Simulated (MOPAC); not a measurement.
**PM6-DH+ run of C4H6O2 (vinyl acetate)**

Aim: the adiabatic ionisation energy of C4H6O2 (vinyl acetate) at PM6-DH+, from 2 runs. 

Program for the calculation: MOPAC 23.2.5.

16 further runs of the same task are left out: 1 that didn't finish, 15 set aside as unsound or not needed.

**The experiment to reproduce.**

From CRC Handbook of Chemistry and Physics, for the gas at 298.15 K: heat of formation -75.1 kcal/mol.

The results are compared with them further down.

### 1 The system as given

The species is C4H6O2 (12 atoms), meant as a singlet with charge 0. As SMILES, `C=COC(C)=O`. All atoms were displaced at random from a relaxed shape. The run starts from this shape.

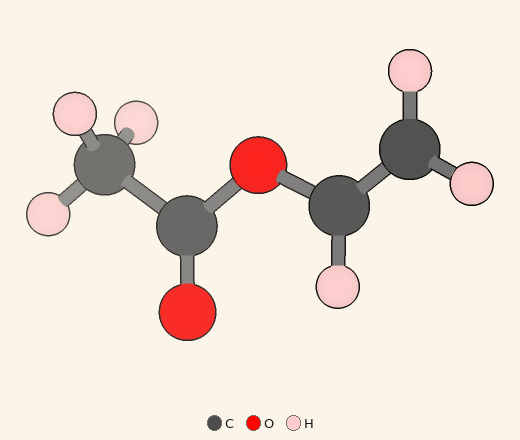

The structure, seen from a chosen angle (carbon dark grey, oxygen red, hydrogen pink).

### 2 A geometry optimisation at PM6-DH+

File input.mop:

```
PM6-DH+ DISP GRADIENTS PRECISE GNORM=0.05 CYCLES=300 THREADS=1 AUX(PRECISION=6)
C4H6O2, PM6-DH+

C     -0.555001    -2.458711    -0.119904
C     -0.493721    -1.281571     0.449261
O      0.028198    -0.206340    -0.226940
C      0.080545     0.991319     0.397949
C      0.699507     2.030854    -0.538168
O     -0.278599     1.193999     1.489217
H     -0.221786    -2.666452    -1.103234
H     -0.947749    -3.294947     0.454142
H     -0.830052    -1.051822     1.464003
H      0.082043     2.103852    -1.424938
H      1.684509     1.708539    -0.829205
H      0.733461     2.979523    -0.029430
```

Started as:

```bash
mopac input.mop
```

input.out:

```text
MOPAC v23.2.5
PM6-DH+ CALCULATION RESULTS
[...]
 *  GNORM      - EXIT WHEN GRADIENT NORM DROPS BELOW 0.050
[...]
           Empirical Formula: C4 H6 O2  =    12 atoms
      MOLECULAR POINT GROUP   :   Cs
[...]
 CYCLE:     1 TIME:   0.004 TIME LEFT:  2.00D  GRAD.:   247.320 HEAT: -69.08361
[...]
 CYCLE:    41 TIME:   0.004 TIME LEFT:  2.00D  GRAD.:     0.044 HEAT: -75.91977
[...]
     SCF FIELD WAS ACHIEVED
[...]
                              SUM =        -75.92016 KCAL/MOL = FINAL HEAT OF FORMATION
          TOTAL ENERGY            =      -1154.17032 EV
          ELECTRONIC ENERGY       =      -4040.83795 EV
          CORE-CORE REPULSION     =       2886.66763 EV
          COSMO AREA              =        128.37 SQUARE ANGSTROMS
          COSMO VOLUME            =        111.44 CUBIC ANGSTROMS
          GRADIENT NORM           =          0.04437          =       0.01281 PER ATOM
          IONIZATION POTENTIAL    =         10.105921 EV
          HOMO LUMO ENERGIES (EV) =        -10.106  0.226
          NO. OF FILLED LEVELS    =         17
          MOLECULAR WEIGHT        =         86.0902         POINT GROUP:  Cs
[...]
                             CARTESIAN COORDINATES
   1    C       -0.548362642    -2.455502560    -0.137911217
   2    C       -0.510680377    -1.295893215     0.509750761
   3    O        0.027045609    -0.212137352    -0.214488183
   4    C        0.092740069     1.037089736     0.405150488
   5    C        0.691648776     1.997217607    -0.556955529
   6    O       -0.296923702     1.203457726     1.532128115
   7    H       -0.195891344    -2.579973486    -1.152650746
   8    H       -0.935443015    -3.361070709     0.304119129
   9    H       -0.832966765    -1.055693348     1.517287373
  10    H        0.096371018     2.067396349    -1.482682748
  11    H        1.703861136     1.684839351    -0.863708650
  12    H        0.762753810     3.005084047    -0.118261567
[...]
              NET ATOMIC CHARGES AND DIPOLE CONTRIBUTIONS
  ATOM NO.   TYPE          CHARGE      No. of ELECS.   s-Pop       p-Pop
    1          C          -0.437088        4.4371     1.11678     3.32031
    2          C           0.152752        3.8472     1.11720     2.73005
    3          O          -0.444553        6.4446     1.84130     4.60325
    4          C           0.673942        3.3261     1.08974     2.23632
    5          C          -0.587218        4.5872     1.09733     3.48989
    6          O          -0.493876        6.4939     1.84970     4.64417
    7          H           0.181551        0.8184     0.81845
    8          H           0.177127        0.8229     0.82287
    9          H           0.158998        0.8410     0.84100
   10          H           0.207556        0.7924     0.79244
   11          H           0.207537        0.7925     0.79246
   12          H           0.203272        0.7967     0.79673
 DIPOLE           X         Y         Z       TOTAL
 POINT-CHG.     0.709     0.285    -1.673     1.839
 HYBRID         0.057     0.105    -0.082     0.145
 SUM            0.766     0.390    -1.755     1.954
[...]
 * JOB ENDED NORMALLY *
[...]
```

Run time: 0.14 s. Hardware: 1 thread of Arm Neoverse V2, shared host.

Step by step:

| step | energy from the first frame kept (eV) | largest force (eV/Å) |
| --- | --- | --- |
| 0 | 0.0000 | 6.3305 |
| 2 | -0.2181 | 2.0732 |
| 4 | -0.2580 | 2.5275 |
| 6 | -0.2767 | 0.7016 |
| 8 | -0.2826 | 0.5278 |
| 10 | -0.2874 | 0.3016 |
| 12 | -0.2909 | 0.0807 |
| 14 | -0.2918 | 0.1238 |
| 16 | -0.2935 | 0.1013 |
| 18 | -0.2948 | 0.0668 |
| 20 | -0.2956 | 0.0745 |
| 22 | -0.2961 | 0.0283 |
| 24 | -0.2963 | 0.0227 |
| 26 | -0.2964 | 0.0061 |
| 28 | -0.2964 | 0.0039 |
| 30 | -0.2964 | 0.0046 |
| 32 | -0.2964 | 0.0055 |
| 34 | -0.2964 | 0.0046 |
| 36 | -0.2964 | 0.0038 |
| 38 | -0.2964 | 0.0018 |
| 40 | -0.2964 | 0.0009 |

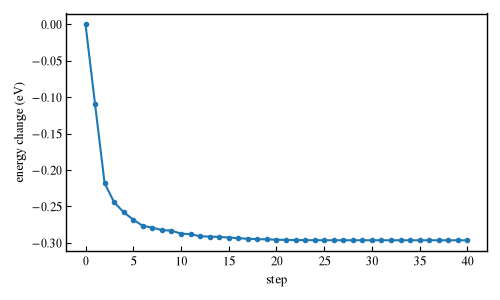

Energy along the run.

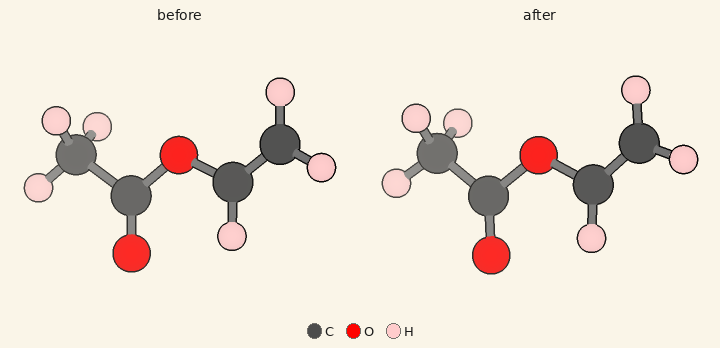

Before and after, at one scale.

After the run. Bond lengths: C1–C2 1.329 Å, C2–O3 1.410 Å, O3–C4 1.396 Å, C4–C5 1.485 Å, C4–O6 1.204 Å, C1–H7 1.081 Å, C1–H8 1.079 Å, C2–H9 1.085 Å, C5–H10 1.103 Å, C5–H11 1.103 Å, C5–H12 1.101 Å. Some angles: C1–C2–O3 115.5°, C2–O3–C4 118.5°, O3–C4–C5 108.1°, O3–C4–O6 121.6°, C5–C4–O6 130.4°, C1–C2–H9 129.6°, O3–C2–H9 114.8°, C2–C1–H7 123.3°, C2–C1–H8 122.9°, C4–C5–H10 111.5°.

### 3 The doublet cation: a geometry optimisation at PM6-DH+

File calc.mop:

```
PM6-DH+ DISP CHARGE=1 CYCLES=300 DOUBLET UHF GNORM=0.05 AUX(PRECISION=6) T=10M THREADS=1
C4H6O2

C -0.548363 1 -2.455503 1 -0.137911 1
C -0.510680 1 -1.295893 1 0.509751 1
O 0.027046 1 -0.212137 1 -0.214488 1
C 0.092740 1 1.037090 1 0.405150 1
C 0.691649 1 1.997218 1 -0.556956 1
O -0.296924 1 1.203458 1 1.532128 1
H -0.195891 1 -2.579973 1 -1.152651 1
H -0.935443 1 -3.361071 1 0.304119 1
H -0.832967 1 -1.055693 1 1.517287 1
H 0.096371 1 2.067396 1 -1.482683 1
H 1.703861 1 1.684839 1 -0.863709 1
H 0.762754 1 3.005084 1 -0.118262 1
```

Started as:

```bash
mopac calc.mop
```

calc.out, cut to the lines that bear on the results:

```text
MOPAC v23.2.5
PM6-DH+ CALCULATION RESULTS
[...]
 *  GNORM      - EXIT WHEN GRADIENT NORM DROPS BELOW 0.050
[...]
           Empirical Formula: C4 H6 O2  =    12 atoms
      MOLECULAR POINT GROUP   :   Cs
[...]
 CYCLE:     1 TIME:   0.004 TIME LEFT: 10.00M  GRAD.:   231.568 HEAT:  145.4671
[...]
 CYCLE:    46 TIME:   0.004 TIME LEFT: 10.00M  GRAD.:     0.045 HEAT:  127.7741
[...]
     SCF FIELD WAS ACHIEVED
[...]
                              SUM =        127.77406 KCAL/MOL = FINAL HEAT OF FORMATION
          TOTAL ENERGY            =      -1145.33733 EV
          ELECTRONIC ENERGY       =      -3989.70761 EV
          CORE-CORE REPULSION     =       2844.37028 EV
          COSMO AREA              =        129.81 SQUARE ANGSTROMS
          COSMO VOLUME            =        112.67 CUBIC ANGSTROMS
          GRADIENT NORM           =          0.04541          =       0.01311 PER ATOM
          IONIZATION POTENTIAL    =         16.110282 EV
          ALPHA SOMO LUMO (EV)    =        -16.110 -5.813
          BETA  SOMO LUMO (EV)    =        -16.726 -7.323
          NO. OF ALPHA ELECTRONS  =         17
          NO. OF BETA  ELECTRONS  =         16
          MOLECULAR WEIGHT        =         86.0902         POINT GROUP:  Cs
[...]
                             CARTESIAN COORDINATES
[...]
              NET ATOMIC CHARGES AND DIPOLE CONTRIBUTIONS
  ATOM NO.   TYPE          CHARGE      No. of ELECS.   s-Pop       p-Pop
    1          C          -0.177499        4.1775     1.18372     2.99378
    2          C           0.305239        3.6948     1.15303     2.54173
    3          O          -0.357568        6.3576     1.85769     4.49988
    4          C           0.666992        3.3330     1.14222     2.19079
    5          C          -0.586499        4.5865     1.09518     3.49132
    6          O          -0.224412        6.2244     1.84266     4.38175
    7          H           0.210459        0.7895     0.78954
    8          H           0.209877        0.7901     0.79012
    9          H           0.187975        0.8120     0.81202
   10          H           0.255617        0.7444     0.74438
   11          H           0.256059        0.7439     0.74394
   12          H           0.253761        0.7462     0.74624
 DIPOLE           X         Y         Z       TOTAL
[...]
                    (S**2)  =    0.770693
[...]
 * JOB ENDED NORMALLY *
[...]
```

Run time: 0.18 s. Hardware: 1 thread of Arm Neoverse V2, shared host.

Step by step:

| step | energy from the first frame kept (eV) | largest force (eV/Å) |
| --- | --- | --- |
| 0 | 0.0000 | 6.1916 |
| 2 | -0.3533 | 6.6424 |
| 4 | -0.6320 | 2.4698 |
| 6 | -0.7173 | 1.3033 |
| 8 | -0.7390 | 0.5641 |
| 10 | -0.7504 | 0.7038 |
| 12 | -0.7565 | 0.3767 |
| 14 | -0.7623 | 0.1340 |
| 16 | -0.7642 | 0.0721 |
| 18 | -0.7651 | 0.0441 |
| 20 | -0.7657 | 0.0391 |
| 22 | -0.7664 | 0.0324 |
| 24 | -0.7669 | 0.0267 |
| 26 | -0.7671 | 0.0100 |
| 28 | -0.7672 | 0.0101 |
| 30 | -0.7672 | 0.0043 |
| 32 | -0.7672 | 0.0043 |
| 34 | -0.7672 | 0.0206 |
| 36 | -0.7672 | 0.0027 |
| 38 | -0.7672 | 0.0030 |
| 40 | -0.7672 | 0.0017 |
| 42 | -0.7672 | 0.0012 |
| 44 | -0.7672 | 0.0018 |
| 45 | -0.7672 | 0.0013 |

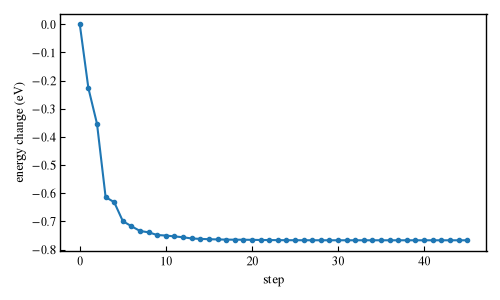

Energy along the run.

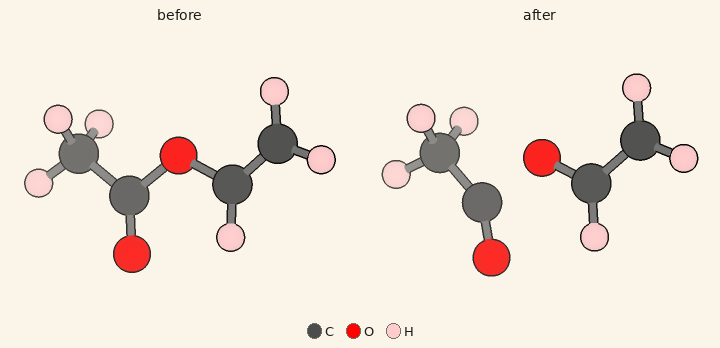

Before and after, at one scale.

After the run. Bond lengths: C1–C2 1.423 Å, C2–O3 1.282 Å, O3–C4 1.649 Å, C4–C5 1.443 Å, C4–O6 1.166 Å, C1–H7 1.089 Å, C1–H8 1.088 Å, C2–H9 1.108 Å, C5–H10 1.116 Å, C5–H11 1.116 Å, C5–H12 1.117 Å. Some angles: C1–C2–O3 117.2°, C2–O3–C4 121.9°, O3–C4–C5 101.2°, O3–C4–O6 110.9°, C5–C4–O6 147.8°, C1–C2–H9 122.8°, O3–C2–H9 120.0°, C2–C1–H7 122.0°, C2–C1–H8 121.7°, C4–C5–H10 113.5°.

### 4 Outcome

At PM6-DH+:

| quantity | value |
| --- | --- |
| run 1, PM6-DH+: total energy at the end | -42.41498 Eh |
| run 1, PM6-DH+: dipole moment | 1.95 D |
| run 1, PM6-DH+: HOMO energy | -10.11 eV |
| run 1, PM6-DH+: LUMO energy | 0.23 eV |
| run 1, PM6-DH+: HOMO–LUMO gap | 10.33 eV |
| run 1, PM6-DH+: dispersion energy | -2.70 kJ/mol |
| run 1, PM6-DH+: heat of formation | -75.9 kcal/mol |
| doublet cation: total energy at the end | -42.09037 Eh |
| doublet cation: HOMO energy (over α and β) | -16.11 eV |
| doublet cation: LUMO energy (over α and β) | -7.32 eV |
| doublet cation: dispersion energy | -2.69 kJ/mol |
| doublet cation: heat of formation | 127.8 kcal/mol |
| doublet cation: ⟨S²⟩ | 0.771 |
| adiabatic ionisation energy (to the doublet cation, no zero-point term) | 8.833 eV |

The adiabatic ionisation energy (to the doublet cation, no zero-point term) is 8.83 eV (204 kcal/mol). The optimisation (run 1, PM6-DH+) took 40 steps and changed the energy by -0.296 eV. The measured heat of formation at 298 K is -75.1 kcal/mol (CRC Handbook of Chemistry and Physics); the method is off by -0.8 kcal/mol. The optimisation (doublet cation) took 45 steps and changed the energy by -0.767 eV.
